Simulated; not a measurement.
# Single-point calculation of CrCuO₂

- system: CrCuO₂ (C2/m, 8 atoms in the cell)
- method: DFT PBE, scalar-relativistic, plane waves, PAW, spin-polarised

The structure derives from an entry of the Crystallography Open Database. Figures and captions count atoms from 1; the log counts them from 0 in places.

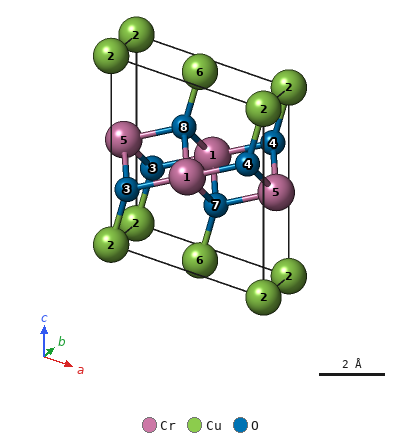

*The structure (ball-and-stick view of the cell of the calculation, seen slightly off an axis; atoms are numbered from 1 in the order of the input).*

Near neighbours in the crystal (not all of them lie inside the picture): Cr has 6 O at 2.00 Å; Cu has 2 O at 1.86 Å; O has 3 Cr at 2.00 Å and 1 Cu at 1.86 Å.

Input file:
```yaml
crystal:
  lattice:
    - [-4.4007030374, -2.5407470832, 0.0271170951]
    - [1.5044884026, -2.6058503527, 0.0]
    - [1.441227208, 0.8320929165, 5.7647259623]
  atoms:
    - { symbol: Cr, position: [0.5, 0.0, 1.5], spin: 2.57 }
    - { symbol: Cu, position: [0.0, 0.0, 0.0], spin: -0.05 }
    - { symbol: O, position: [0.1052436882, 0.0, 0.3219619303] }
    - { symbol: O, position: [0.8947563118, 0.0, 2.6780380697] }
    - { symbol: Cr, position: [1.0, 0.5, 1.5], spin: -2.57 }
    - { symbol: Cu, position: [0.5, 0.5, 0.0], spin: 0.05 }
    - { symbol: O, position: [0.6052436495, 0.5, 0.3219620018] }
    - { symbol: O, position: [1.3947563505, 0.5, 2.6780379982] }
basis:
  ecutwfc: 420
  ecutrho_ratio: 4
kpoints:
  mp_grid: { grid: [6, 8, 4] }
hamiltonian:
  xc: pbe
scf:
  occupations: { method: gaussian, width: 0.05 }
  lower_state_search: "off"
output:
  forces: true
  stress: true
  eigenvalues: true
  populations: true
  eigenstates:
    kpoints:
      - [0.5, 0.5, 0.5]
      - [0.485992127, 0.504788935, 0.504587569]
      - [0.514007873, 0.495211065, 0.495412431]
      - [0.491912551, 0.491705321, 0.502648634]
      - [0.508087449, 0.508294679, 0.497351366]
      - [0.500086316, 0.5, 0.518349693]
      - [0.499913684, 0.5, 0.481650307]
      - [0.484376248, 0.497521065, 0.505116768]
      - [0.515623752, 0.502478935, 0.494883232]
      - [0.490155973, 0.503386289, 0.516219093]
      - [0.509844027, 0.496613711, 0.483780907]
      - [0.494342345, 0.494134776, 0.514848059]
      - [0.505657655, 0.505865224, 0.485151941]
      - [0.487293095, 0.497975958, 0.514772024]
      - [0.512706905, 0.502024042, 0.485227976]
      - [0.364583, 0.0, -0.177083]
      - [0.350575127, 0.004788935, -0.172495431]
      - [0.378590873, -0.004788935, -0.181670569]
      - [0.356495551, -0.008294679, -0.174434366]
      - [0.372670449, 0.008294679, -0.179731634]
      - [0.364669316, 0.0, -0.158733307]
      - [0.364496684, 0.0, -0.195432693]
      - [0.348959248, -0.002478935, -0.171966232]
      - [0.380206752, 0.002478935, -0.182199768]
      - [0.354738973, 0.003386289, -0.160863907]
      - [0.374427027, -0.003386289, -0.193302093]
      - [0.358925345, -0.005865224, -0.162234941]
      - [0.370240655, 0.005865224, -0.191931059]
      - [0.351876095, -0.002024042, -0.162310976]
      - [0.377289905, 0.002024042, -0.191855024]
    e_range: [-2.818532, 2.818532]
magnetization:
  spin_polarized: true
checkpoint:
  read: start.run
  write: ck
  compress: false
  write_wavefunctions: false
  write_every: 100000
```

Hardware: 2 threads of Intel Xeon (Sapphire Rapids), 64 GiB of memory available, shared host.

Command:
```bash
dft run input.yaml --threads 2 --pin off --max-ram 5120MiB --backend cpu --events-out ev --progress --plain --runs-dir out
```

Log:
```
Engine: dft, x86_64-unknown-linux-gnu
Pseudopotentials: kind: paw
Pseudopotential: Cr, paw, valence charge 14, recommended cutoff 420 eV (normal), Cr.paw
Pseudopotential: Cu, paw, valence charge 19, recommended cutoff 420 eV (normal), Cu.paw
Pseudopotential: O, paw, valence charge 6, recommended cutoff 420 eV (normal), O.paw
Functional definition: PBE
  parameter kappa = 0.804
  parameter beta = 0.06672455060314922
  exchange = pbe_x(kappa = kappa, mu = beta*pi^2/3)
  correlation = pbe_c(beta = beta)
Crystal: 8 atoms, lattice volume = 88.279 Å³
Basis set: ecut = 420 eV, 1699 PW (Γ), exchange–correlation on 72×48×90 points (8 copies of the dense FFT grid, shifted against one another)
Bands: 58, of which v1, the nominal top of the filled ones, is band 45 counted from 1 (44 counted from 0)
Symmetry: 4 space group operations
Space group: P2/m (ITA 10), of the structure as read, at distance tolerance 4.5e-5 Å
Magnetic group: BNS 10.49 (UNI 56), of the structure as read, at distance tolerance 4.5e-5 Å
k-points: 70 of 192
Non-local potential: Cr, projectors of the file, l = 0: 3, l = 1: 2, l = 2: 3, l = 3: 1
Non-local potential: Cu, projectors of the file, l = 0: 3, l = 1: 2, l = 2: 3, l = 3: 1
Non-local potential: O, projectors of the file, l = 0: 2, l = 1: 2, l = 2: 1
PAW form: soft (Blöchl's): semilocal exchange-correlation on the pseudo side does not see the compensation charge
PAW one-centre angular grid: Cr, 590 points (default); XC on 64 Gauss nodes
PAW one-centre angular grid: Cu, 590 points (default); XC on 64 Gauss nodes
PAW one-centre angular grid: O, 110 points (default); XC on 64 Gauss nodes
Initial density: read from a saved state, or passed on in memory by an earlier SCF of this step, an earlier step, the calling program or the single point that the run made first
Starting moments: Σ|m| = 5.24 μB on 4 of 8 sites; this step starts from the density that it was given
Initial wavefunctions: pseudopotential atomic-orbital guess
Functional: x = pbe(κ = 0.804, μ = 0.2195149727645171), c = pbe(β = 0.06672455060314922)
the translation (0.5, 0.5, 0) carries every atom to within crystal.symmetry.tolerance of an atom of its element with the starting moment reversed, but both spin channels are solved: the run starts from a saved state that isn't shown to keep it, or this solve from the single point that its walk made first
iter 1 solved again at ethr=9.65e-8 eV; its pass at ethr=3.10e-3 eV (dr2=8.69e-5 eV) is discarded
SCF iter   1: F=—  HF=-22277.108456 eV  |F-HF|=—  |Δ(HF+E_count)|=         —  Δρ=2.48e-7 (↑2.48e-7 ↓2.45e-7)  dr2=1.16e-10  dr2_m=9.78e-12  M=0.000 μB ∫|m|=5.972 μB  β_m=0.30  ethr=9.65e-8  ⟨swp⟩=3.1  Hψ=47712  notcnv=0
eigensolver tolerance schedule: the retry pair's looser diagonalisation over-reported the residual by 748243.71 of it (diagonalisation noise at an unbounded share of the residual, at the tolerance the schedule requests for it); recorded, not acted on — ethr = c·dr2/N_el stays at c = 1.0e-1
preconditioner: auto → Resta (q_TF=auto, 2.737 Å⁻¹)  ε∞=9.9  [insulator: Δε(μ)=1.360 eV  Ē_g=10.071 eV  σ=0.050 eV  W_gap=1.00  n_scr=30 (ndim 8)  ℏωp=30.1 eV  f_vac=0.013  D(μ)=0.00/eV (n_scr^D=0)  ε∞_Penn≈9.9]
spin=Collinear: Resta preconditioning applied to the charge; magnetization (m = ρ↑ − ρ↓) channel mixes plain (no charge-response kernel on spin).
SCF iter   2: F=-22277.108456 eV  HF=-22277.108456 eV  |F-HF|=3.64e-11  |Δ(HF+E_count)|=   2.12e-8  Δρ=1.82e-7 (↑1.82e-7 ↓1.81e-7)  dr2=6.99e-11  dr2_m=1.45e-12  M=0.000 μB ∫|m|=5.972 μB  ethr=1.00e-12  ⟨swp⟩=6.4  Hψ=25153  notcnv=0
SCF 1 converged in 2 iterations: F = -22277.108456 eV  dr2 = 6.99e-11
  greatest PAW one-centre occupation: 1.000 electrons in one spin orbital (limit 2), on the Cu atom at site 5 (counted from 0), in its partial waves of l = 0
NSCF: frozen V_eff on 30 k-points
SCF converged after 2 iterations
Magnetization: 0.0000 μB (45.0000 up, 45.0000 down)
Absolute magnetization: 5.9900 μB (∫|ρ↑−ρ↓|, with the PAW one-centre terms)
Spin contamination: 2.9169 ħ² per cell (⟨S²⟩ above its minimum at these occupations)
Per-site moments (μB) at R_I (Å): [(2.340469362505574, 0.8248362382351885), (0.015320987296536893, 0.7667865461758353), (0.0028687558872398577, 0.7667865461758353), (0.0028687558872399757, 0.7667865461758356), (-2.3404695304603185, 0.8248362616048098), (-0.015320956007865658, 0.7667867158370116), (-0.0028686989409991578, 0.7667867158370121), (-0.00286869894099937, 0.7667867158370116)]
Free energy (F): -22277.108456 eV
Harris-Foulkes:  -22277.108456 eV  (|F-HF|=3.64e-11)
Internal energy: -22277.108456 eV  (E = F + TS)
E sigma→0 (E₀):  -22277.108456 eV
Fermi energy:    12.159971 eV
--- Per-component energies (eV) ---
  E_band       = -1355.569976
  E_kinetic    = 1978.275844
  E_local      = -13847.178101  (includes V_loc(G=0)·N_el)
  E_nonlocal   = 1143.112289
  E_hartree    = 5931.396333
  E_xc         = -747.378017
  E_vxc        = -955.707260  (∫ρ·V_xc dr)
  E_paw        = -6356.518457  (= ΣΔE_a)
  E_vpaw       = -1536.875376  (= ΣTr[D̂ρ^β])
  E_aug_tail   = 0.010894  (compensation charges beyond the density's cutoff)
  E_ewald      = -10378.829241
  E_smearing   = -0.000000  (= −TS)
  E_closure    = -0.000000  (closes the sum)
  Σ components = -22277.108456   (vs F -22277.108456, Δ=0.00e0)
--- Forces (eV/Å), atoms counted from 1 ---
  atom   1  Cr     0.00000000     0.00000000    -0.00000000
  atom   2  Cu    -0.00000000     0.00000000     0.00000000
  atom   3  O     -0.00017046    -0.00009842     0.00041077
  atom   4  O      0.00017046     0.00009842    -0.00041077
  atom   5  Cr     0.00000000    -0.00000000     0.00000000
  atom   6  Cu     0.00000000     0.00000000    -0.00000000
  atom   7  O     -0.00017531    -0.00010122     0.00040142
  atom   8  O      0.00017531     0.00010122    -0.00040142
  max |Σ_I F_I| component: 5.42e-20 eV/Å
--- Stress (GPa, compression-positive) ---
       -0.014091      -0.004358      -0.002807
       -0.004358      -0.009059      -0.001620
       -0.002807      -0.001620      -0.008609
  P = ⅓ Tr σ = -0.0106 GPa (-0.106 kbar)
--- Band table (eV; the first three rows and the last of 140) ---
  k-point 0 ↑: bands = ["-100.3237", "-100.3014", "-61.3737", "-58.4854", "-57.8822", "-57.8471", "-57.6299", "-57.6277", "-57.6158", "-57.6038", "-32.7881", "-32.6907", "-32.6780", "-29.9723", "-29.8997", "-29.7995", "-8.5035", "-7.4776", "-7.1012", "-7.0636", "3.6040", "4.2858", "5.5969", "5.7408", "6.0919", "6.2768", "6.4454", "7.4518", "7.6117", "7.6985", "7.7872", "8.8030", "8.8527", "8.9422", "9.4809", "9.5327", "9.6235", "9.8594", "9.9058", "9.9207", "10.2214", "10.4059", "10.7855", "10.9391", "11.1965", "13.1125", "13.6340", "13.6492", "14.1251", "14.5058", "14.5722", "14.8092", "15.4419", "15.5951", "18.3470", "18.4068", "20.2050", "20.8255"]
  k-point 1 ↑: bands = ["-100.3238", "-100.3014", "-61.3737", "-58.4854", "-57.8822", "-57.8471", "-57.6298", "-57.6277", "-57.6158", "-57.6038", "-32.7881", "-32.6907", "-32.6780", "-29.9723", "-29.8997", "-29.7995", "-8.4426", "-7.4262", "-7.1918", "-7.1194", "4.0024", "4.4091", "5.2890", "6.0871", "6.1497", "6.3505", "6.5290", "6.8033", "7.0583", "7.5190", "7.8608", "8.4622", "8.5777", "8.8883", "9.5359", "9.6203", "9.7975", "10.0744", "10.2211", "10.2278", "10.2730", "10.4479", "10.7644", "11.0506", "11.1997", "13.3159", "13.6121", "13.7747", "14.1379", "14.4977", "14.6833", "14.7294", "15.4378", "15.5168", "17.7917", "17.9131", "20.3328", "21.5684"]
  k-point 2 ↑: bands = ["-100.3238", "-100.3014", "-61.3737", "-58.4854", "-57.8822", "-57.8471", "-57.6299", "-57.6277", "-57.6158", "-57.6038", "-32.7881", "-32.6907", "-32.6781", "-29.9723", "-29.8997", "-29.7996", "-8.3723", "-7.3403", "-7.2913", "-7.2097", "4.5562", "4.7138", "5.1084", "5.8211", "6.2151", "6.3306", "6.4918", "6.6170", "6.6438", "7.3198", "7.8861", "8.2075", "8.3128", "8.9072", "9.5388", "9.6242", "10.0138", "10.2206", "10.2236", "10.4755", "10.5355", "10.5795", "10.7117", "11.1299", "11.1479", "13.2830", "13.5856", "13.8694", "14.4048", "14.6491", "14.7539", "14.7808", "15.4371", "15.4647", "16.9543", "17.5191", "20.5127", "22.7601"]
  k-point 69 ↓: bands = ["-100.3234", "-100.3011", "-61.3649", "-58.4756", "-57.8817", "-57.8466", "-57.6357", "-57.6261", "-57.6185", "-57.6098", "-32.8069", "-32.7726", "-32.6630", "-30.0333", "-29.9571", "-29.7802", "-7.4645", "-7.4633", "-7.1544", "-7.1408", "4.2500", "4.3180", "5.6208", "5.6710", "5.7292", "5.7420", "6.5621", "6.6817", "7.2953", "7.3290", "7.8454", "7.8841", "8.8227", "8.8422", "9.4736", "9.5625", "9.9389", "9.9873", "10.2000", "10.2064", "10.2919", "10.5797", "11.0364", "11.3127", "11.4807", "13.4144", "13.8419", "14.2146", "14.2857", "14.3510", "14.3767", "14.3802", "15.1970", "15.5740", "18.2139", "18.2233", "21.0113", "21.0206"]
--- Löwdin populations: 8 sites ---
  site symbol       q [e]    m [muB]
     0     Cr     12.8164     2.7512
     1     Cu     18.4277    -0.0021
     2      O      6.7847     0.0000
     3      O      6.7847     0.0000
     4     Cr     12.8164    -2.7512
     5     Cu     18.4277     0.0021
     6      O      6.7847    -0.0000
     7      O      6.7847    -0.0000
  spilling = 0.004143 (of n_electrons = 90.000000)
```

File populations.tsv:
```
# site	symbol	l	j	q_up	q_dn
# orbitals = lowdin
# n_electrons = 90.000000
# spilling = 0.004143
0	Cr	0_3S	-	0.995576	0.995859
0	Cr	0_4S	-	0.201946	0.190923
0	Cr	1_3P	-	2.995842	2.996107
0	Cr	2_3D	-	3.590423	0.849724
1	Cu	0_3S	-	0.998623	0.998628
1	Cu	0_4S	-	0.379492	0.396073
1	Cu	1_3P	-	2.999227	2.999223
1	Cu	2_3D	-	4.835456	4.820998
2	O	0_2S	-	0.877622	0.877232
2	O	1_2P	-	2.514745	2.515116
3	O	0_2S	-	0.877622	0.877232
3	O	1_2P	-	2.514745	2.515116
4	Cr	0_3S	-	0.995859	0.995576
4	Cr	0_4S	-	0.190923	0.201946
4	Cr	1_3P	-	2.996107	2.995842
4	Cr	2_3D	-	0.849723	3.590423
5	Cu	0_3S	-	0.998628	0.998623
5	Cu	0_4S	-	0.396073	0.379492
5	Cu	1_3P	-	2.999223	2.999227
5	Cu	2_3D	-	4.820998	4.835456
6	O	0_2S	-	0.877232	0.877622
6	O	1_2P	-	2.515116	2.514745
7	O	0_2S	-	0.877232	0.877622
7	O	1_2P	-	2.515116	2.514745
```

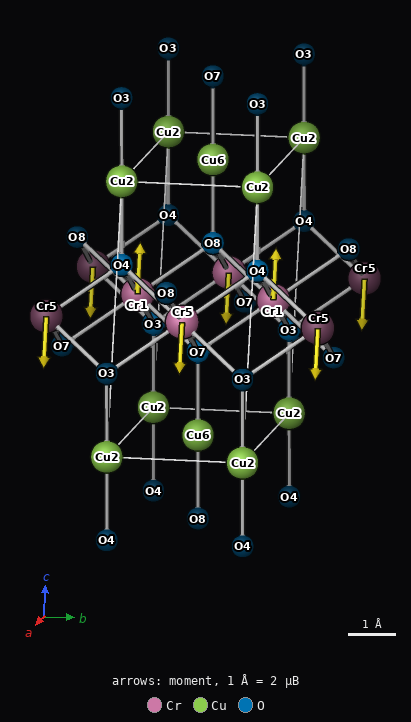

*Magnetic moments of the sites as yellow arrows (ball-and-stick view of the cell of the calculation, seen slightly off an axis; neighbours outside the cell are drawn fainter; atoms are numbered from 1 in the order of the input); small moments hardly show. The run is collinear, so the axis drawn is arbitrary.*

Site moments: Cr5 (−2.34 μB); Cr1 (2.34 μB). They are counted near the atoms and needn't add up to the moment of the cell.

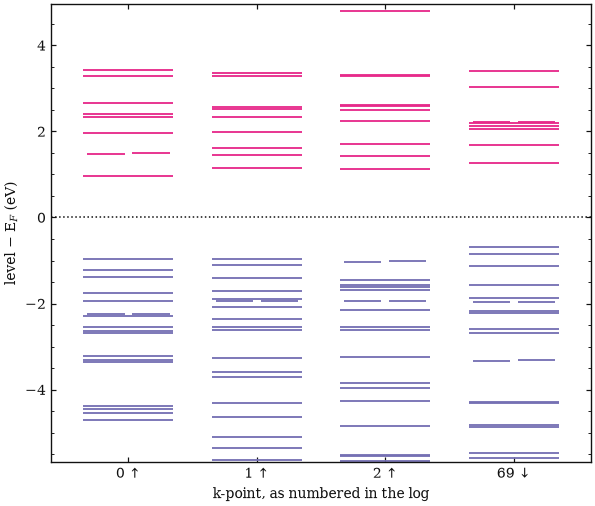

*Kohn–Sham levels near the Fermi level (dotted) at the few k-points that the log prints; levels within 0.02 eV of each other stand side by side.*

Among these points the highest filled and lowest empty levels are 1.63 eV apart; the gap on the full mesh, 1.36 eV, has an edge at a point that isn't printed.

Summary:

```json
{"quantity": "outcome", "value": "converged"}
{"quantity": "space group (tolerance 0.01 Å)", "value": "C2/m (12)"}
{"quantity": "electrons treated", "value": "90"}
{"quantity": "free energy", "value": "−22277.1085 eV"}
{"quantity": "Fermi energy", "value": "12.160 eV"}
{"quantity": "gap on the k-point mesh", "value": "1.36 eV"}
{"quantity": "net moment of the cell", "value": "0.00 μB"}
{"quantity": "integrated absolute moment", "value": "5.99 μB"}
{"quantity": "pressure", "value": "−0.01 GPa"}
{"quantity": "largest force (length of the vector)", "value": "under 0.001 eV/Å"}
{"quantity": "wall time", "value": "15 s (CPU time 30 s)"}
{"quantity": "peak memory", "value": "0.77 GiB"}
```

Remarks:

Warnings of the run: the state was not tested for a lower one. Semilocal DFT without U tends to delocalise the d electrons of such compounds and to underestimate the gap.
